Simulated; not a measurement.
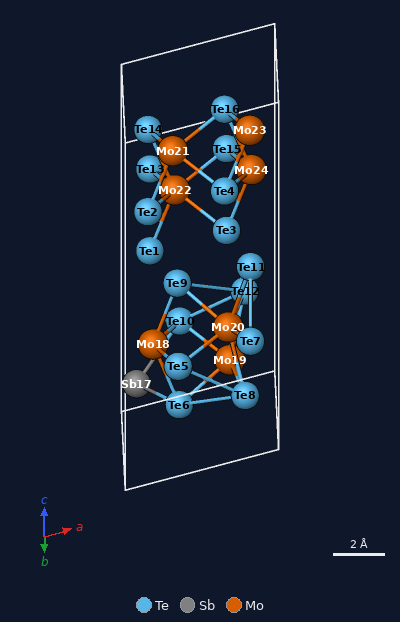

Fig. 1: The starting structure (ball-and-stick view of the cell of the calculation, seen at an oblique angle; atoms are numbered from 1 in the order of the input). An atom can appear more than once, as a periodic image.

SbMo7Te16 (charge −1): geometry relaxation (part 1 of 3)

- system: SbMo7Te16 (defect cell, 24 atoms in the cell, total charge −1)
- method: DFT PBE, scalar-relativistic, plane waves, PAW, no spin polarisation

The structure derives from a Materials Project entry. It belongs to a series of runs on one base structure; here: Sb on a Mo site (c), charge -1, atoms relaxed at the host's cell. Figures and captions count atoms from 1; the log counts them from 0 in places.

**Input file**
```yaml
crystal:
  lattice:
    - [-3.5566633055, -6.1603215506, 0.0]
    - [7.113326611, 1.0e-10, 0.0]
    - [0.0, 0.0, 15.3316115674]
  atoms:
    - { symbol: Te, position: [0.1645973082, 0.832459028, 0.6324445682] }
    - { symbol: Te, position: [0.1648956232, 0.3326049719, 0.6318470029] }
    - { symbol: Te, position: [0.6646028797, 0.8330238339, 0.6324133332] }
    - { symbol: Te, position: [0.6645871035, 0.331909582, 0.6324019261] }
    - { symbol: Te, position: [0.365581808, 0.190339623, 0.130628753] }
    - { symbol: Te, position: [0.3607872642, 0.673774077, 0.1303679587] }
    - { symbol: Te, position: [0.8377742939, 0.1689593675, 0.142678522] }
    - { symbol: Te, position: [0.7914461612, 0.6457517814, 0.0999193169] }
    - { symbol: Te, position: [0.3594039331, 0.1889079744, 0.3705241036] }
    - { symbol: Te, position: [0.3636485522, 0.6724089899, 0.3703892827] }
    - { symbol: Te, position: [0.8377905338, 0.1689859209, 0.3577108886] }
    - { symbol: Te, position: [0.7875692786, 0.6466444178, 0.4013166575] }
    - { symbol: Te, position: [0.1645940847, 0.8324567094, 0.8679358525] }
    - { symbol: Te, position: [0.1649012986, 0.3326063214, 0.8685352378] }
    - { symbol: Te, position: [0.6646034588, 0.8330183641, 0.8679665801] }
    - { symbol: Te, position: [0.6645875865, 0.3319117861, 0.867977655] }
    - { symbol: Sb, position: [0.0793943308, 0.7884699117, 0.249636901] }
    - { symbol: Mo, position: [0.1975401123, 0.3488389841, 0.2501936846] }
    - { symbol: Mo, position: [0.6864639329, 0.8013168108, 0.250194202] }
    - { symbol: Mo, position: [0.6865498557, 0.385426934, 0.2501865583] }
    - { symbol: Mo, position: [0.3309794816, 0.1661883288, 0.7501887724] }
    - { symbol: Mo, position: [0.3309769783, 0.6651098347, 0.7501898479] }
    - { symbol: Mo, position: [0.8323984578, 0.166383979, 0.7501911275] }
    - { symbol: Mo, position: [0.8308053277, 0.6655552884, 0.750188314] }
  host:
    lattice:
      - [3.5566633055, 0.0, 0.0]
      - [-1.7783316528, 3.0801607753, 0.0]
      - [0.0, 0.0, 15.3316115674]
    atoms:
      - { symbol: Te, position: [0.3333333333, 0.6666666667, 0.6320701791] }
      - { symbol: Te, position: [0.6666666667, 0.3333333333, 0.1320701791] }
      - { symbol: Te, position: [0.6666666667, 0.3333333333, 0.3679298209] }
      - { symbol: Te, position: [0.3333333333, 0.6666666667, 0.8679298209] }
      - { symbol: Mo, position: [0.3333333333, 0.6666666667, 0.25] }
      - { symbol: Mo, position: [0.6666666667, 0.3333333333, 0.75] }
total_charge: -1
basis:
  ecutwfc: 420
  xc_grid: 2
kpoints:
  mp_grid: { grid: [2, 2, 2], shift: [0.0, 0.0, 0.0] }
hamiltonian:
  xc: pbe
scf:
  occupations: { method: gaussian, width: 0.01 }
output:
  forces: true
  stress: false
  eigenvalues: true
  charged_corrections:
    defect_position: [0.16666667, 0.83333333, 0.25]
    epsilon: [[19.933, 0.0, 0.0], [0.0, 19.933, 0.0], [0.0, 0.0, 6.4737]]
  write_density: true
  write_potential: true
  elf: true
  volumetric_format: npy
relax:
  adjacent_minimum: "off"
  f_tol: 0.025
  max_steps: 45
```

Launch command:
```bash
dft run input.yaml --threads 4 --pin off --max-ram 10240MiB --backend cpu --events-out ev --progress --plain --runs-dir out
```

**What the program printed**
```
Engine: dft, aarch64-unknown-linux-gnu
Pseudopotentials: kind: paw
Pseudopotential: Te, paw, valence charge 16, recommended cutoff 420 eV (normal), Te.paw
Pseudopotential: Sb, paw, valence charge 15, recommended cutoff 420 eV (normal), Sb.paw
Pseudopotential: Mo, paw, valence charge 14, recommended cutoff 420 eV (normal), Mo.paw
Functional definition: PBE
  parameter kappa = 0.804
  parameter beta = 0.06672455060314922
  exchange = pbe_x(kappa = kappa, mu = beta*pi^2/3)
  correlation = pbe_c(beta = beta)
Crystal: 24 atoms, lattice volume = 671.837 Å³
Basis set: ecut = 420 eV, 13065 PW (Γ), exchange–correlation on 96×96×216 points (8 copies of the dense FFT grid, shifted against one another)
Bands: 222, of which v1, the nominal top of the filled ones, is band 185 counted from 1 (184 counted from 0)
Symmetry: 1 space group operations
Space group: P1 (ITA 1), of the structure as read, at distance tolerance 8.8e-5 Å
k-points: 8
Non-local potential: Te, projectors of the file, l = 0: 2, l = 1: 2, l = 2: 2, l = 3: 2
Non-local potential: Sb, projectors of the file, l = 0: 2, l = 1: 2, l = 2: 2, l = 3: 2
Non-local potential: Mo, projectors of the file, l = 0: 3, l = 1: 2, l = 2: 2, l = 3: 1
PAW form: soft (Blöchl's): semilocal exchange-correlation on the pseudo side does not see the compensation charge
PAW one-centre angular grid: Te, 590 points (default); XC on 64 Gauss nodes
PAW one-centre angular grid: Sb, 590 points (default); XC on 64 Gauss nodes
PAW one-centre angular grid: Mo, 590 points (default); XC on 64 Gauss nodes
Initial density: superposition of atomic densities (neutral atoms scaled as one to the charged cell's electrons: chi_scale 0, normalization atom), corrected by the library's trained network
Initial wavefunctions: pseudopotential atomic-orbital guess
Functional: x = pbe(κ = 0.804, μ = 0.2195149727645171), c = pbe(β = 0.06672455060314922)
SCF iter   1: F=—  HF=-152848.862825 eV  |F-HF|=—  |Δ(HF+E_count)|=         —  Δρ=1.12e-2  dr2=2.81e0  ethr=1.77e-3  ⟨swp⟩=6.0  Hψ=6415  notcnv=0  defer=24
preconditioner: auto → Resta (q_TF=auto, 2.470 Å⁻¹)  ε∞=6.6  [insulator: Δε(μ)=0.096 eV  Ē_g=7.267 eV  σ=0.010 eV  W_gap=1.00  n_scr=174 (ndim 8)  ℏωp=17.2 eV  f_vac=0.094  D(μ)=0.00/eV (n_scr^D=0)  ε∞_Penn≈6.6]
SCF iter   2: F=—  HF=-152848.566633 eV  |F-HF|=—  |Δ(HF+E_count)|=   2.96e-1  Δρ=7.99e-3  dr2=1.06e0  ethr=7.59e-4  ⟨swp⟩=2.0  Hψ=2163  notcnv=0  defer=237
preconditioner: auto → LDOS  [metal: Δε(μ)=0.007 eV  Ē_g=7.195 eV  σ=0.010 eV  W_gap=0.37  n_scr=174 (ndim 8)  ℏωp=17.2 eV  f_vac=0.095  D(μ)=31.56/eV (n_scr^D=284)  β→1.0]
SCF iter   3: F=—  HF=-152848.454134 eV  |F-HF|=—  |Δ(HF+E_count)|=   1.12e-1  Δρ=2.74e-3  dr2=2.81e-1  ethr=2.87e-4  ⟨swp⟩=2.1  Hψ=2090  notcnv=0  defer=237
SCF iter   4: F=—  HF=-152848.437552 eV  |F-HF|=—  |Δ(HF+E_count)|=   1.66e-2  Δρ=1.63e-3  dr2=1.15e-1  ethr=7.60e-5  ⟨swp⟩=2.2  Hψ=1772  notcnv=0  defer=237
SCF iter   5: F=—  HF=-152848.432012 eV  |F-HF|=—  |Δ(HF+E_count)|=   5.54e-3  Δρ=1.55e-3  dr2=6.73e-2  ethr=3.10e-5  ⟨swp⟩=2.5  Hψ=1964  notcnv=0  defer=237
SCF iter   6: F=—  HF=-152848.428185 eV  |F-HF|=—  |Δ(HF+E_count)|=   3.83e-3  Δρ=7.37e-4  dr2=2.94e-2  ethr=1.82e-5  ⟨swp⟩=2.4  Hψ=1938  notcnv=0  defer=236
SCF iter   7: F=—  HF=-152848.426373 eV  |F-HF|=—  |Δ(HF+E_count)|=   1.81e-3  Δρ=4.44e-4  dr2=7.26e-3  ethr=7.96e-6  ⟨swp⟩=1.8  Hψ=1890  notcnv=0  defer=235
SCF iter   8: F=—  HF=-152848.426604 eV  |F-HF|=—  |Δ(HF+E_count)|=   2.31e-4  Δρ=2.03e-4  dr2=7.51e-4  ethr=1.96e-6  ⟨swp⟩=1.9  Hψ=1825  notcnv=0  defer=235
SCF iter   9: F=—  HF=-152848.426560 eV  |F-HF|=—  |Δ(HF+E_count)|=   4.36e-5  Δρ=1.09e-4  dr2=2.98e-4  ethr=2.03e-7  ⟨swp⟩=2.0  Hψ=2287  notcnv=0  defer=235
SCF iter  10: F=—  HF=-152848.426543 eV  |F-HF|=—  |Δ(HF+E_count)|=   1.72e-5  Δρ=5.57e-5  dr2=5.26e-5  ethr=8.04e-8  ⟨swp⟩=2.0  Hψ=1987  notcnv=0  defer=235
SCF iter  11: F=—  HF=-152848.426540 eV  |F-HF|=—  |Δ(HF+E_count)|=   2.83e-6  Δρ=3.09e-5  dr2=1.63e-5  ethr=1.42e-8  ⟨swp⟩=2.0  Hψ=1984  notcnv=0  defer=235
SCF iter  12: F=-152848.426533 eV  HF=-152848.426540 eV  |F-HF|=6.94e-6  |Δ(HF+E_count)|=   7.46e-7  Δρ=2.14e-5  dr2=7.88e-6  ethr=4.22e-9  ⟨swp⟩=18.1  Hψ=15920  notcnv=0
SCF 1 converged in 12 iterations: F = -152848.426533 eV  dr2 = 7.88e-6
  greatest PAW one-centre occupation: 0.998 electrons in one spin orbital (limit 2), on the Mo atom at site 17 (counted from 0), in its partial waves of l = 0
relax step   1: F+E_penalty+E_count = -152848.42653274 eV  Δ(F+E_penalty+E_count) = +0.000e0 eV  max|allowed force component| = 5.563e-1 eV/Å  Δτ_max = 0.0000 Å  (12 SCF iters, dr2 threshold 1.56e-5 eV, accepted)
Initial density: handed on by an earlier stage of this run
Initial wavefunctions: those handed on with the density
iter 1 solved again at ethr=1.21e-4 eV; its pass at ethr=3.10e-3 eV (dr2=4.47e-1 eV) is discarded
SCF iter   1: F=—  HF=-152848.411495 eV  |F-HF|=—  |Δ(HF+E_count)|=         —  Δρ=6.32e-3  dr2=4.44e-1  ethr=1.21e-4  ⟨swp⟩=1.8  Hψ=5642  notcnv=0  defer=224
preconditioner: auto → Resta (q_TF=auto, 2.470 Å⁻¹)  ε∞=6.8  [insulator: Δε(μ)=0.066 eV  Ē_g=7.148 eV  σ=0.010 eV  W_gap=1.00  n_scr=174 (ndim 8)  ℏωp=17.2 eV  f_vac=0.080  D(μ)=0.00/eV (n_scr^D=0)  ε∞_Penn≈6.8]
SCF iter   2: F=—  HF=-152848.385741 eV  |F-HF|=—  |Δ(HF+E_count)|=   2.58e-2  Δρ=4.84e-3  dr2=3.78e-1  ethr=1.20e-4  ⟨swp⟩=3.2  Hψ=2285  notcnv=0  defer=224
SCF iter   3: F=—  HF=-152848.360248 eV  |F-HF|=—  |Δ(HF+E_count)|=   2.55e-2  Δρ=2.71e-3  dr2=7.38e-2  ethr=1.02e-4  ⟨swp⟩=2.0  Hψ=2091  notcnv=0  defer=229
SCF iter   4: F=—  HF=-152848.356319 eV  |F-HF|=—  |Δ(HF+E_count)|=   3.93e-3  Δρ=1.58e-3  dr2=3.85e-2  ethr=1.99e-5  ⟨swp⟩=2.5  Hψ=2211  notcnv=0  defer=245
SCF iter   5: F=—  HF=-152848.352824 eV  |F-HF|=—  |Δ(HF+E_count)|=   3.49e-3  Δρ=4.17e-4  dr2=1.16e-3  ethr=1.04e-5  ⟨swp⟩=2.0  Hψ=1960  notcnv=0  defer=245
SCF iter   6: F=—  HF=-152848.353508 eV  |F-HF|=—  |Δ(HF+E_count)|=   6.84e-4  Δρ=2.33e-4  dr2=9.53e-4  ethr=3.14e-7  ⟨swp⟩=2.1  Hψ=2139  notcnv=0  defer=245
SCF iter   7: F=—  HF=-152848.353469 eV  |F-HF|=—  |Δ(HF+E_count)|=   3.92e-5  Δρ=8.60e-5  dr2=8.66e-5  ethr=2.58e-7  ⟨swp⟩=2.0  Hψ=1927  notcnv=0  defer=245
SCF iter   8: F=—  HF=-152848.353490 eV  |F-HF|=—  |Δ(HF+E_count)|=   2.07e-5  Δρ=8.85e-5  dr2=1.42e-4  ethr=2.34e-8  ⟨swp⟩=2.0  Hψ=1962  notcnv=0  defer=245
SCF iter   9: F=-152848.353489 eV  HF=-152848.353488 eV  |F-HF|=1.18e-6  |Δ(HF+E_count)|=   1.60e-6  Δρ=2.07e-5  dr2=5.35e-6  ethr=5.23e-9  ⟨swp⟩=16.1  Hψ=15050  notcnv=0
SCF 2 converged in 9 iterations: F = -152848.353489 eV  dr2 = 5.35e-6
[... from here on the iterations of each SCF are left out, up to the last one ...]
relax step   2: F+E_penalty+E_count = -152848.35348939 eV  Δ(F+E_penalty+E_count) = +7.304e-2 eV  max|allowed force component| = 7.374e-1 eV/Å  Δτ_max = 0.1744 Å  (9 SCF iters, dr2 threshold 1.93e-5 eV, rejected (line search))
preconditioner: auto → Resta (q_TF=auto, 2.470 Å⁻¹)  ε∞=6.7  [insulator: Δε(μ)=0.057 eV  Ē_g=7.179 eV  σ=0.010 eV  W_gap=1.00  n_scr=174 (ndim 8)  ℏωp=17.2 eV  f_vac=0.086  D(μ)=0.01/eV (n_scr^D=0)  ε∞_Penn≈6.7]
SCF 3 converged in 13 iterations: F = -152848.551237 eV  dr2 = 3.06e-8
relax step   3: F+E_penalty+E_count = -152848.55123653 eV  Δ(F+E_penalty+E_count) = -1.247e-1 eV  max|allowed force component| = 1.143e-1 eV/Å  Δτ_max = 0.0788 Å  (13 SCF iters, accepted)
preconditioner: auto → Resta (q_TF=auto, 2.470 Å⁻¹)  ε∞=6.7  [insulator: Δε(μ)=0.063 eV  Ē_g=7.189 eV  σ=0.010 eV  W_gap=1.00  n_scr=174 (ndim 8)  ℏωp=17.2 eV  f_vac=0.087  D(μ)=0.00/eV (n_scr^D=0)  ε∞_Penn≈6.7]
SCF 4 converged in 10 iterations: F = -152848.553693 eV  dr2 = 7.50e-7
relax step   4: F+E_penalty+E_count = -152848.55369289 eV  Δ(F+E_penalty+E_count) = -2.456e-3 eV  max|allowed force component| = 7.131e-2 eV/Å  Δτ_max = 0.0453 Å  (10 SCF iters, dr2 threshold 8.17e-7 eV, accepted)
preconditioner: auto → Resta (q_TF=auto, 2.470 Å⁻¹)  ε∞=6.7  [insulator: Δε(μ)=0.052 eV  Ē_g=7.189 eV  σ=0.010 eV  W_gap=1.00  n_scr=174 (ndim 8)  ℏωp=17.2 eV  f_vac=0.087  D(μ)=0.04/eV (n_scr^D=0)  ε∞_Penn≈6.7]
SCF 5 converged in 11 iterations: F = -152848.554445 eV  dr2 = 3.00e-8
relax step   5: F+E_penalty+E_count = -152848.55444537 eV  Δ(F+E_penalty+E_count) = -7.525e-4 eV  max|allowed force component| = 5.655e-2 eV/Å  Δτ_max = 0.0248 Å  (11 SCF iters, accepted)
preconditioner: auto → Resta (q_TF=auto, 2.470 Å⁻¹)  ε∞=6.7  [insulator: Δε(μ)=0.055 eV  Ē_g=7.187 eV  σ=0.010 eV  W_gap=1.00  n_scr=174 (ndim 8)  ℏωp=17.2 eV  f_vac=0.086  D(μ)=0.02/eV (n_scr^D=0)  ε∞_Penn≈6.7]
SCF 6 converged in 7 iterations: F = -152848.555713 eV  dr2 = 9.41e-7
relax step   6: F+E_penalty+E_count = -152848.55571275 eV  Δ(F+E_penalty+E_count) = -1.267e-3 eV  max|allowed force component| = 3.796e-3 eV/Å  Δτ_max = 0.0139 Å  (7 SCF iters, dr2 threshold 1.24e-6 eV, accepted)
iter 1 solved again at ethr=2.55e-10 eV; its pass at ethr=3.10e-3 eV (dr2=9.43e-7 eV) is discarded
SCF iter   1: F=—  HF=-152848.555664 eV  |F-HF|=—  |Δ(HF+E_count)|=         —  Δρ=7.54e-6  dr2=9.41e-7  ethr=2.55e-10  ⟨swp⟩=1.0  Hψ=4160  notcnv=0
preconditioner: auto → Resta (q_TF=auto, 2.470 Å⁻¹)  ε∞=6.7  [insulator: Δε(μ)=0.055 eV  Ē_g=7.186 eV  σ=0.010 eV  W_gap=1.00  n_scr=174 (ndim 8)  ℏωp=17.2 eV  f_vac=0.086  D(μ)=0.02/eV (n_scr^D=0)  ε∞_Penn≈6.7]
SCF iter   2: F=—  HF=-152848.555713 eV  |F-HF|=—  |Δ(HF+E_count)|=   4.88e-5  Δρ=7.39e-6  dr2=9.98e-7  ethr=2.54e-10  ⟨swp⟩=2.0  Hψ=1983  notcnv=0
SCF iter   3: F=—  HF=-152848.555713 eV  |F-HF|=—  |Δ(HF+E_count)|=   2.43e-8  Δρ=4.17e-6  dr2=2.83e-7  ethr=2.54e-10  ⟨swp⟩=2.0  Hψ=1942  notcnv=0
SCF iter   4: F=—  HF=-152848.555713 eV  |F-HF|=—  |Δ(HF+E_count)|=   6.68e-8  Δρ=3.00e-6  dr2=3.11e-7  ethr=7.65e-11  ⟨swp⟩=2.0  Hψ=1980  notcnv=0
SCF iter   5: F=-152848.555713 eV  HF=-152848.555713 eV  |F-HF|=4.95e-10  |Δ(HF+E_count)|=  5.53e-10  Δρ=7.39e-7  dr2=1.15e-8  ethr=2.70e-11  ⟨swp⟩=6.0  Hψ=9513  notcnv=0
SCF 7 converged in 5 iterations: F = -152848.555713 eV  dr2 = 1.15e-8
relax step   7: F+E_penalty+E_count = -152848.55571333 eV  Δ(F+E_penalty+E_count) = -5.843e-7 eV  max|allowed force component| = 3.766e-3 eV/Å  Δτ_max = 0.0000 Å  (5 SCF iters, accepted)
```

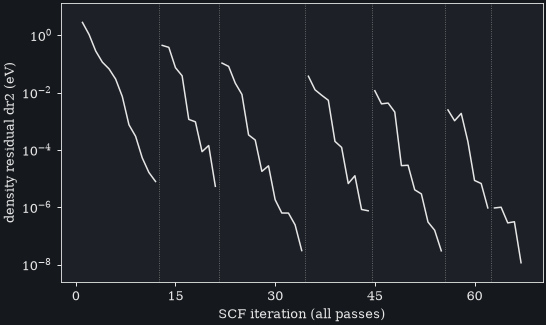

Fig. 2: Convergence of the self-consistent field: density residual dr2 against the SCF iteration. The dotted lines part the SCF passes of the relaxation: geometry steps, rejected trials and re-solves on a re-selected basis. The 7 passes take 5 to 13 iterations each, 67 in all.

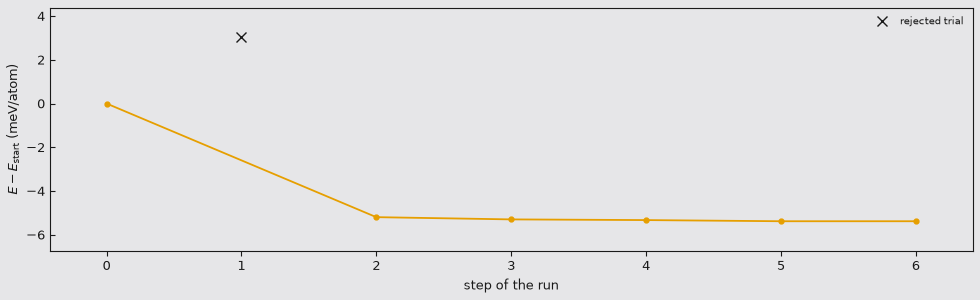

Fig. 3: Progress of the relaxation, step by step (the first geometry is step 0 here and step 1 in the log).

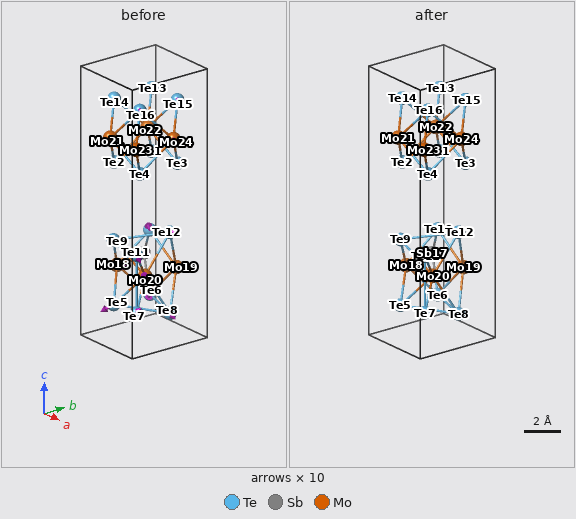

Fig. 4: Before (left) and after (right) the relaxation, at one scale (ball-and-stick view of the cell of the calculation, seen slightly off an axis). The pink arrows give the displacements, magnified 10 times. The atom that moves furthest is Te5 (0.088 Å). Largest moves by element: Te 0.088 Å, Mo 0.079 Å, Sb 0.035 Å. The cell stays as it was. Among the contacts that change: Te10–Te12 3.147 → 3.278 Å, Te5–Te8 3.175 → 3.279 Å, Te9–Te12 3.191 → 3.277 Å, Te7–Te11 3.297 → 3.220 Å. Among the angles that change: Mo18–Te5–Mo20 76.4° → 72.4°, Te8–Te5–Mo18 94.0° → 91.2°, Te8–Te5–Sb17 150.5° → 147.8°. The energy falls by 5.4 meV per atom in 6 geometry steps. Largest force component: 0.56 eV/Å at the start, 0.0038 eV/Å at the end. The line search rejected the trial step at point 1 (counted from 0) and went back. (Atoms are counted from 1 in the order of the input.)

```
SCF converged after 5 iterations
Free energy (F): -152848.555713 eV
Harris-Foulkes:  -152848.555713 eV  (|F-HF|=4.95e-10)
Internal energy: -152848.555712 eV  (E = F + TS)
E sigma→0 (E₀):  -152848.555713 eV
Entropy (-TS):   -0.000001 eV (-0.000 meV/atom)
Fermi energy:    11.419996 eV
--- Per-component energies (eV) ---
  E_band       = -5172.271981
  E_kinetic    = 6203.986747
  E_local      = -35976.842307  (includes V_loc(G=0)·N_el)
  E_nonlocal   = -3590.676822
  E_hartree    = 19580.030355
  E_xc         = -3421.943979
  E_vxc        = -3379.480717  (∫ρ·V_xc dr)
  E_paw        = -101588.312990  (= ΣΔE_a)
  E_vpaw       = -7589.318448  (= ΣTr[D̂ρ^β])
  E_aug_tail   = -0.002779  (compensation charges beyond the density's cutoff)
  E_ewald      = -34054.793936
  E_smearing   = -0.000001  (= −TS)
  E_closure    = 0.000000  (closes the sum)
  E_deformation_potential = -16.247110  (in the stress; not in F)
  Σ components = -152848.555713   (vs F -152848.555713, Δ=0.00e0)
```

Run time: the PBE relaxation behind this (24 atoms in its input) took 3.1 min on 4 threads of Arm Neoverse V2, with a peak memory of 3.2 GiB. The machine was shared with other jobs. The program was a development build.
